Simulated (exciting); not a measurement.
# Electron–core-hole interaction in the O K spectrum of ScAlCO, part 2 of 2

How far do the exchange and direct terms reshape the O K edge of ScAlCO?

exciting sodium; X-ray absorption, core-level Bethe-Salpeter equation, exchange and statically screened direct term, Tamm-Dancoff, all-electron LAPW+lo LDA.

So far. Step 3 (A richer basis for the empty states): Against the first ground state the total energy moves by -7 meV an atom and the gap by 0.00 eV.

### Step 4. Screening, kernels and BSE for O atom 5

The absorber has 1 Al at 1.79 Å and 3 Sc at 2.17 Å (distorted tetrahedral, site symmetry 3m).

Input file input.xml:

```
<input>
  <title>ScAlCO</title>
  <structure speciespath="." autormt="false" epslat="1.0e-5">
    <crystal>
      <basevect>6.1244281631 0.0000000000 0.0000000000</basevect>
      <basevect>-3.0622140814 5.3039103729 0.0000000000</basevect>
      <basevect>0.0000000000 0.0000000000 19.2228685184</basevect>
    </crystal>
    <species speciesfile="Sc.xml" rmt="2.004">
      <atom coord="0.3333333333 0.6666666667 0.3038643600"/>
      <atom coord="0.6666666667 0.3333333333 0.8038643600"/>
    </species>
    <species speciesfile="Al.xml" rmt="1.906">
      <atom coord="0.0000000000 0.0000000000 0.0204416400"/>
      <atom coord="0.0000000000 0.0000000000 0.5204416400"/>
    </species>
    <species speciesfile="O.xml" rmt="1.382">
      <atom coord="0.0000000000 0.0000000000 0.1967596300"/>
      <atom coord="0.0000000000 0.0000000000 0.6967596300"/>
    </species>
    <species speciesfile="C.xml" rmt="1.821">
      <atom coord="0.6666666667 0.3333333333 0.4422533800"/>
      <atom coord="0.3333333333 0.6666666667 0.9422533800"/>
    </species>
  </structure>
  <groundstate do="skip" xctype="LDA_PW" ngridk="5 5 2" rgkmax="6.5" gmaxvr="14" nempty="8" swidth="0.001" maxscl="100" epsengy="1e-5"/>
  <xs xstype="BSE" ngridk="5 5 1" ngridq="5 5 1" vkloff="0.097 0.273 0.493" rgkmax="6.5" nempty="46" gqmax="3" lmaxapwwf="5" lmaxemat="2" broad="0.01654" tevout="true">
    <energywindow intv="18.056 19.673" points="439"/>
    <screening screentype="full" nempty="71"/>
    <BSE xas="true" xasspecies="3" xasatom="1" xasedge="K" bsetype="singlet" nstlxas="1 42"/>
    <qpointset>
      <qpoint>0 0 0</qpoint>
    </qpointset>
    <plan>
      <doonly task="xsgeneigvec"/>
      <doonly task="writepmatxs"/>
      <doonly task="scrgeneigvec"/>
      <doonly task="scrwritepmat"/>
      <doonly task="screen"/>
      <doonly task="scrcoulint"/>
      <doonly task="exccoulint"/>
    </plan>
  </xs>
</input>
```

Input file input.xml for the last start (plan only):

```
  <plan>
    <doonly task="bse"/>
  </plan>
```

Run with:

```bash
$ OMP_NUM_THREADS=1 mpirun -n 2 exciting
$ OMP_NUM_THREADS=2 exciting
```

Numbers of over 12 decimals in the logs are rounded to 6 here.

Output:

```text
| EXCITING SODIUM started for task xsgeneigvec ( 301)                          =
One-shot GS runs for BSE calculations
One-shot GS runs for k+qmt/2 grids
Info(xsgeneigvec): Generating eigenvectors for Q-point      1
Info(xsgeneigvec): Generation of eigenvectors finished
| EXCITING SODIUM started for task writepmatxs ( 320)                          =
Info(writepmatxs): Momentum matrix elements finished
| EXCITING SODIUM started for task scrgeneigvec ( 401)                         =
One-shot GS runs for BSE calculations
One-shot GS runs for k+qmt/2 grids
Info(xsgeneigvec): Generating eigenvectors for Q-point      1
Using screening GS parameters.
Info(xsgeneigvec): Generation of eigenvectors finished
| EXCITING SODIUM started for task scrwritepmat ( 420)                         =
Info(writepmatxs): Momentum matrix elements finished
Info(scrwritepmat): Momentum matrix elements for screening finished
| EXCITING SODIUM started for task screen ( 430)                               =
Info(screenlauncher): Calculating screening for unshifted q-grid.
Info(screenlauncher): Number of q points:       5
Info(screenlauncher): lowest (partially)  unoccupied state:     31
Info(screenlauncher): highest (partially) occupied state  :     30
Info(screenlauncher): number of occupied states considered:   30
Info(screenlauncher): number of unoccupied states considered:   72
Info(screenlauncher): Starting loop over q-points
Info(screenlauncher): Screening for unshifted q-grid finished
Info(screenlauncher): Screening finished
| EXCITING SODIUM started for task scrcoulint ( 440)                           =
Info(scrcoulintlauncher): Setting up screened Coulomb interaction matrix W.
Info(scrcoulintlauncher): Using momentum transfer vectors from list :   1 to  1
Info(scrcoulintlauncher): Calculating screened Coulomb interaction matrix W
Info(scrcoulintlauncher): Momentum transfer list index: iqmt=  1
Info(scrcoulintlauncher): Momentum transfer: vqmtl=   0.000   0.000   0.000
Info(scrcoulintlauncher): Calculating RR block of W
Info(scrcoulint): Inspecting occupations...
Info(setranges_modxs): Number of non-reduced k-points:       25
Info(setranges_modxs): Number of states considered:       77
Info(setranges_modxs): Number of (partially) occupied states:        2
Info(setranges_modxs): Highest (partially) occupied states:       30
Info(setranges_modxs): Number of (partially) unoccupied states:       47
Info(setranges_modxs): Lowest (partially) unoccupied states:       31
Info(scrcoulint): Selecting transitions...
Info(select_transitions): Inspecting transitions in the  band interval:
  lowest occupied state:   1
  highest occupied state:   2
  lowest unoccupied state:  31
  highest unoccupied state:  72
  Opening gap with a scissor of:      0.000/H      0.000/eV
Info(select_transitions): Number of participating transitions:    2100
Info(scrcoulint): Size of file SCCLI will be about     0.034171 GB
Info(scrcoulint): Using q-grid
Info(scrcoulint): Number of reduced q-points:      5
Info(scrcoulint): Number of non-reduced q-points:     25
Info(scrcoulint): Calculating W(G1,G2,qr) fourier coefficients
Info(scrcoulint): Calculating W matrix elements
Info(scrcoulintlauncher): Screened coulomb interaction finished for iqmt=   1
| EXCITING SODIUM started for task exccoulint ( 441)                           =
Info(exccoulintlauncher): Setting up exchange interaction matrix V.
Info(exccoulintlauncher): Using momentum transfer vectors from list :   1 to  1
Info(exccoulintlauncher):Calculating exchange interaction matrix V
Info(exccoulintlauncher): Momentum transfer list index: iqmt=  1
Info(exccoulintlauncher): Momentum transfer: vqmtl=   0.000   0.000   0.000
Info(exccoulintlauncher): Calculating RR block of V
Info(exccoulint): Inspecting occupations...
Info(setranges_modxs): Number of non-reduced k-points:       25
Info(setranges_modxs): Number of states considered:       77
Info(setranges_modxs): Number of (partially) occupied states:        2
Info(setranges_modxs): Highest (partially) occupied states:       30
Info(setranges_modxs): Number of (partially) unoccupied states:       47
Info(setranges_modxs): Lowest (partially) unoccupied states:       31
Info(exccoulint): Selecting transitions...
Info(select_transitions): Inspecting transitions in the  band interval:
  lowest occupied state:   1
  highest occupied state:   2
  lowest unoccupied state:  31
  highest unoccupied state:  72
  Opening gap with a scissor of:      0.000/H      0.000/eV
Info(select_transitions): Number of participating transitions:    2100
Info(exccoulint): Size of file EXCLI will be about     0.034171 GB
Info(exccoulint): Generating plane wave matrix elements for momentum transfer iqmt=   1
  Timing (in seconds)	   :    1094.983
Info(exccoulint): Generating V matrix elements
Info(exccoulint): Zeroing Coulomb potential at G+qmt index:  1
Info(exccoulintlauncher): Exchange interaction finished for iqmt=   1
| EXCITING SODIUM started for task bse ( 445)                                  =
Info(bselauncher): Init time:    1.840028
Info(bselauncher): Setting up and diagonalizing BSE Hamiltonian.
Info(bselauncher): Using momentum transfer vectors from list :   1 to  1
Info(bselauncher): Distributing qmt-points over   1 processes.
Info(bselauncher): BSE type: singlet
Info(bselauncher): Momentum transfer list index: iqmt=  1
Info(bselauncher): Momentum transfer: vqmtl=   0.000   0.000   0.000
Info(bse): Inspecting occupations...
Info(setranges_modxs): Number of non-reduced k-points:       25
Info(setranges_modxs): Number of states considered:       77
Info(setranges_modxs): Number of (partially) occupied states:        2
Info(setranges_modxs): Highest (partially) occupied states:       30
Info(setranges_modxs): Number of (partially) unoccupied states:       47
Info(setranges_modxs): Lowest (partially) unoccupied states:       31
Info(select_transitions): Inspecting transitions in the  band interval:
  lowest occupied state:   1
  highest occupied state:   2
  lowest unoccupied state:  31
  highest unoccupied state:  72
  Opening gap with a scissor of:      0.000/H      0.000/eV
Info(select_transitions): Number of participating transitions:    2100
Info(bse): Selecting transitions...
Info(bse):bsegap (eV):   503.372814
Info(bse): Assembling BSE matrix
  RR/RA blocks of global BSE-Hamiltonian:
  Size of the Hamiltonian:    2100
  Number of k-points:      25
  Distributing matrix to   1 processes
  Local matrix shape   2100 x  2100
Info(bse): max local RAM needed for BSE matrices ~     0.065714 GB
Info(setup_bse_block): Setting up RR part of hamiltonian
Info(setup_bse_block): Singlet spin state
Info(bse): Diagonalizing RR Hamiltonian (TDA)
Info(bse): Invoking Lapack routine ZHEEVR
      2100 eigen solutions found in the interval:
         i1=       1 i2=    2100
Info(bse): Writing excition energies and oscillator strengths to text file.
Info(makespectrum_dist): Making spectrum using formula for coupling with time reversed AR basis.
Info(makespectrum_dist): Using formalism for vanishing momentum transfer.
Info(writederived): Writing quantities derived from the macroscopic dielectric function.
Info(bselauncher): Spectrum finished for iqmt=  1
Info(bselauncher): All done for BSE type singlet
```

Elapsed: 44 min, on 2 MPI ranks of Intel Xeon at 2.50GHz (Skylake/Cascade Lake), shared host.

Wall time by task: xsgeneigvec 65 s, writepmatxs 23 s, scrgeneigvec 57 s, scrwritepmat 21 s, screen 6.7 min, scrcoulint 16 min, exccoulint 18 min, bse 22 s.

The O K spectrum of O atom 5 (energy from the Kohn–Sham onset, core level to the lowest empty state found on the meshes used, 503.32 eV; the ground-state mesh sets it, and the shifted mesh has its lowest transition 0.05 eV above it; Im ε scaled to the maximum of the singlet run; cut below the end of the band set):

```csv
E (eV),isotropic,ε ⊥ c,ε ∥ c
-5.0,0.02,0.02,0.02
-4.0,0.03,0.03,0.03
-3.0,0.04,0.04,0.05
-2.0,0.08,0.08,0.09
-1.0,0.26,0.22,0.34
0.0,0.76,0.72,0.82
1.0,0.86,0.98,0.63
2.0,0.76,0.88,0.53
3.0,0.98,1.11,0.72
4.0,0.57,0.53,0.65
5.0,0.48,0.43,0.58
6.0,0.55,0.42,0.82
7.0,0.85,0.87,0.82
8.0,0.61,0.61,0.61
9.0,0.40,0.42,0.36
10.0,0.37,0.42,0.29
11.0,0.22,0.23,0.21
12.0,0.21,0.19,0.26
13.0,0.22,0.15,0.35
14.0,0.37,0.23,0.63
15.0,0.22,0.20,0.24
16.0,0.25,0.28,0.20
17.0,0.23,0.22,0.24
18.0,0.15,0.14,0.18
19.0,0.20,0.20,0.21
```

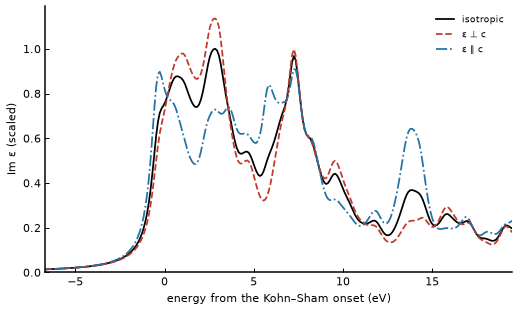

The O K edge of O atom 5.

Maxima (height): 0.7 eV (0.88), 2.8 eV (1.00), 7.3 eV (0.97), 9.6 eV (0.44), 11.8 eV (0.23), 13.9 eV (0.37) and 15.8 eV (0.26); 1 lower ones aren't listed.

The Hamiltonian has 2100 rows. The lowest groups of eigenvalues and the brightest ones, on the scale above (the program counts from the shifted mesh's onset, 0.05 eV higher). Core spinors bring spin-forbidden partners, so dark means forbidden by spin or by symmetry, and the shifted mesh splits states that symmetry would keep together:

```csv
energy (eV),states within 10 meV,relative strength
-0.461,2,0.94
-0.350,2,0.89
-0.278,2,0.12
-0.262,2,0.79
-0.142,2,0.026
-0.072,2,0.22
2.561,4,0.73
5.763,2,0.94
7.249,2,1.00
7.261,2,0.84
```

### Step 5. Independent particles

Changes to input.xml since step 4:

```diff
@@ -29,3 +29,3 @@
     <screening screentype="full" nempty="71"/>
-    <BSE xas="true" xasspecies="3" xasatom="1" xasedge="K" bsetype="singlet" nstlxas="1 42"/>
+    <BSE xas="true" xasspecies="3" xasatom="1" xasedge="K" bsetype="IP" nstlxas="1 42"/>
     <qpointset>
@@ -34,9 +34,3 @@
     <plan>
-      <doonly task="xsgeneigvec"/>
-      <doonly task="writepmatxs"/>
-      <doonly task="scrgeneigvec"/>
-      <doonly task="scrwritepmat"/>
-      <doonly task="screen"/>
-      <doonly task="scrcoulint"/>
-      <doonly task="exccoulint"/>
+      <doonly task="bse"/>
     </plan>
```

Run with:

```bash
$ OMP_NUM_THREADS=2 exciting
```

Output:

```text
| EXCITING SODIUM started for task bse ( 445)                                  =
Info(bselauncher): Init time:    1.949869
Info(bselauncher): Setting up and diagonalizing BSE Hamiltonian.
Info(bselauncher): Using momentum transfer vectors from list :   1 to  1
Info(bselauncher): Distributing qmt-points over   1 processes.
Info(bselauncher): BSE type: IP
Info(bselauncher): Momentum transfer list index: iqmt=  1
Info(bselauncher): Momentum transfer: vqmtl=   0.000   0.000   0.000
Info(bse): Inspecting occupations...
Info(setranges_modxs): Number of non-reduced k-points:       25
[...]
highest unoccupied state:  72
  Opening gap with a scissor of:      0.000/H      0.000/eV
Info(select_transitions): Number of participating transitions:    2100
Info(bse): Selecting transitions...
Info(bse):bsegap (eV):   503.372814
Info(bse): IP requested, nothing much to do
Info(bse): Writing excition energies and oscillator strengths to text file.
Info(makespectrum_dist): Making spectrum using formula for coupling with time reversed AR basis.
Info(makespectrum_dist): Using formalism for vanishing momentum transfer.
Info(writederived): Writing quantities derived from the macroscopic dielectric function.
Info(bselauncher): Spectrum finished for iqmt=  1
Info(bselauncher): All done for BSE type IP
```

Wall time 3 s (2 threads).

Maxima (height): 4.1 eV (0.78), 5.2 eV (0.62), 8.2 eV (0.89), 8.8 eV (0.91) and 10.1 eV (0.71); 3 lower ones aren't listed. Against the singlet run the r.m.s. difference is 55 %. Moving the earlier curve by +1.6 eV leaves 30 %. The highest maximum lies at 8.8 eV (0.91), against 2.8 eV (1.00).

### Step 6. Exchange alone

Changes to input.xml since step 5:

```diff
@@ -29,3 +29,3 @@
     <screening screentype="full" nempty="71"/>
-    <BSE xas="true" xasspecies="3" xasatom="1" xasedge="K" bsetype="IP" nstlxas="1 42"/>
+    <BSE xas="true" xasspecies="3" xasatom="1" xasedge="K" bsetype="RPA" nstlxas="1 42"/>
     <qpointset>
```

Run with:

```bash
$ OMP_NUM_THREADS=2 exciting
```

Output:

```text
| EXCITING SODIUM started for task bse ( 445)                                  =
Info(bselauncher): Init time:    2.028918
Info(bselauncher): Setting up and diagonalizing BSE Hamiltonian.
Info(bselauncher): Using momentum transfer vectors from list :   1 to  1
Info(bselauncher): Distributing qmt-points over   1 processes.
Info(bselauncher): BSE type: RPA
Info(bselauncher): Momentum transfer list index: iqmt=  1
Info(bselauncher): Momentum transfer: vqmtl=   0.000   0.000   0.000
Info(bse): Inspecting occupations...
Info(setranges_modxs): Number of non-reduced k-points:       25
[...]
Info(setup_bse_block): Setting up RR part of hamiltonian
Info(setup_bse_block): Using RPA approximation
Info(bse): Diagonalizing RR Hamiltonian (TDA)
Info(bse): Invoking Lapack routine ZHEEVR
      2100 eigen solutions found in the interval:
         i1=       1 i2=    2100
Info(bse): Writing excition energies and oscillator strengths to text file.
Info(makespectrum_dist): Making spectrum using formula for coupling with time reversed AR basis.
Info(makespectrum_dist): Using formalism for vanishing momentum transfer.
Info(writederived): Writing quantities derived from the macroscopic dielectric function.
Info(bselauncher): Spectrum finished for iqmt=  1
Info(bselauncher): All done for BSE type RPA
```

Elapsed: 24 s, on 2 threads.

Maxima (height): 4.1 eV (0.76), 5.2 eV (0.62), 8.2 eV (0.87), 8.9 eV (0.91) and 10.1 eV (0.72); 3 lower ones aren't listed. Against the independent-particle run the r.m.s. difference is 2 %.

### Step 7. Direct term alone

Changes to input.xml since step 6:

```diff
@@ -29,3 +29,3 @@
     <screening screentype="full" nempty="71"/>
-    <BSE xas="true" xasspecies="3" xasatom="1" xasedge="K" bsetype="RPA" nstlxas="1 42"/>
+    <BSE xas="true" xasspecies="3" xasatom="1" xasedge="K" bsetype="triplet" nstlxas="1 42"/>
     <qpointset>
```

Run with:

```bash
$ OMP_NUM_THREADS=2 exciting
```

Output:

```text
| EXCITING SODIUM started for task bse ( 445)                                  =
Info(bselauncher): Init time:    1.811276
Info(bselauncher): Setting up and diagonalizing BSE Hamiltonian.
Info(bselauncher): Using momentum transfer vectors from list :   1 to  1
Info(bselauncher): Distributing qmt-points over   1 processes.
Info(bselauncher): BSE type: triplet
Info(bselauncher): Momentum transfer list index: iqmt=  1
Info(bselauncher): Momentum transfer: vqmtl=   0.000   0.000   0.000
Info(bse): Inspecting occupations...
[...]
Info(setup_bse_block): Setting up RR part of hamiltonian
Info(setup_bse_block): Triplet spin state
Info(bse): Diagonalizing RR Hamiltonian (TDA)
Info(bse): Invoking Lapack routine ZHEEVR
      2100 eigen solutions found in the interval:
         i1=       1 i2=    2100
Info(bse): Writing excition energies and oscillator strengths to text file.
Info(makespectrum_dist): Making spectrum using formula for coupling with time reversed AR basis.
Info(makespectrum_dist): Using formalism for vanishing momentum transfer.
Info(writederived): Writing quantities derived from the macroscopic dielectric function.
Info(bselauncher): Spectrum finished for iqmt=  1
Info(bselauncher): All done for BSE type triplet
```

The job ended after 22 s (2 threads).

Maxima (height): 0.6 eV (0.91), 2.7 eV (1.00), 7.3 eV (0.95), 9.6 eV (0.43) and 13.9 eV (0.36); 3 lower ones aren't listed. The spectrum differs from the singlet run by 3 % r.m.s.

### Step 8. From independent particles to the full kernel

```
      level  curve passes 0.15 (eV)  highest maximum (eV)  its height
         IP                     0.0                   8.8        0.91
        RPA                     0.1                   8.9        0.91
direct only                    -1.4                   2.7        1.00
    singlet                    -1.4                   2.8        1.00
```

| E (eV) | IP | RPA | direct only | singlet |
| --- | --- | --- | --- | --- |
| -4.0 | 0.01 | 0.01 | 0.03 | 0.03 |
| -3.0 | 0.02 | 0.02 | 0.05 | 0.04 |
| -2.0 | 0.03 | 0.03 | 0.09 | 0.08 |
| -1.0 | 0.05 | 0.05 | 0.28 | 0.26 |
| 0.0 | 0.15 | 0.14 | 0.80 | 0.76 |
| 1.0 | 0.34 | 0.32 | 0.89 | 0.86 |
| 2.0 | 0.49 | 0.47 | 0.78 | 0.76 |
| 3.0 | 0.51 | 0.49 | 0.98 | 0.98 |
| 4.0 | 0.77 | 0.75 | 0.56 | 0.57 |
| 5.0 | 0.61 | 0.60 | 0.48 | 0.48 |
| 6.0 | 0.36 | 0.36 | 0.56 | 0.55 |
| 7.0 | 0.47 | 0.46 | 0.86 | 0.85 |
| 8.0 | 0.87 | 0.85 | 0.59 | 0.61 |
| 9.0 | 0.87 | 0.88 | 0.39 | 0.40 |
| 10.0 | 0.70 | 0.71 | 0.36 | 0.37 |
| 11.0 | 0.56 | 0.58 | 0.22 | 0.22 |
| 12.0 | 0.36 | 0.36 | 0.21 | 0.21 |
| 13.0 | 0.22 | 0.22 | 0.22 | 0.22 |
| 14.0 | 0.34 | 0.34 | 0.36 | 0.37 |
| 15.0 | 0.53 | 0.54 | 0.21 | 0.22 |
| 16.0 | 0.34 | 0.35 | 0.25 | 0.25 |
| 17.0 | 0.32 | 0.33 | 0.22 | 0.23 |
| 18.0 | 0.25 | 0.26 | 0.15 | 0.15 |
| 19.0 | 0.20 | 0.20 | 0.20 | 0.20 |

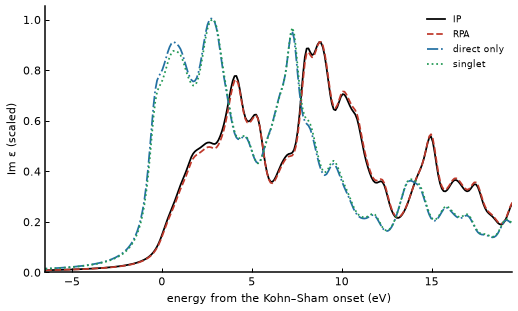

The spectrum at each level.

### Step 9. Outcome

```
absorber and edge   : O K, atom 5
surroundings        : 1 Al at 1.79 Å and 3 Sc at 2.17 Å (distorted tetrahedral, site symmetry 3m)
first bright state  : -0.46 eV from the Kohn–Sham onset, on this mesh
highest maximum     : 2.8 eV
cost of the BSE run : 44 min on 2 MPI ranks of Intel Xeon at 2.50GHz (Skylake/Cascade Lake), shared host; the last task ran on as many threads
```

**Reading.** Is a core exciton bound? Undecided on this mesh: the first bright state (over 5 % of the brightest) lies at -0.46 eV from the Kohn–Sham onset and at -0.51 eV from the lowest bare transition of its own mesh. Exchange alone changes the independent-particle spectrum by 2 % r.m.s. Leaving exchange out of the full kernel changes the spectrum by 3 % r.m.s. A mesh of 25 points doesn't converge binding energies, and fine structure above the first lines is partly noise of the mesh. Exchange and the short-range direct term aren't converged in the kernel cutoff. The zero comes from the unshifted 5×5×2 ground-state mesh; it is exact only where the band minimum lies on that mesh. The Kohn–Sham onset, 503 eV, is no photon energy: the scale needs a rigid shift. No quasiparticle correction widens the gap or stretches the bands. Vibrations and energy-dependent lifetimes are left out. The structure is a Materials Project entry, computed there, and may be a hypothetical form.

[Banner, clock and machine lines of the logs are left out without a mark of their own.]

[Logs are printed without paths, hosts, clocks, repeated set-up lines and the standing remarks that a program may print on its own settings, such as how far it seeks lower states.]

[Hosts, paths, dates, database ids (printed as entryN), source tags and the programs' standing remarks are cut or masked in the printed files.]
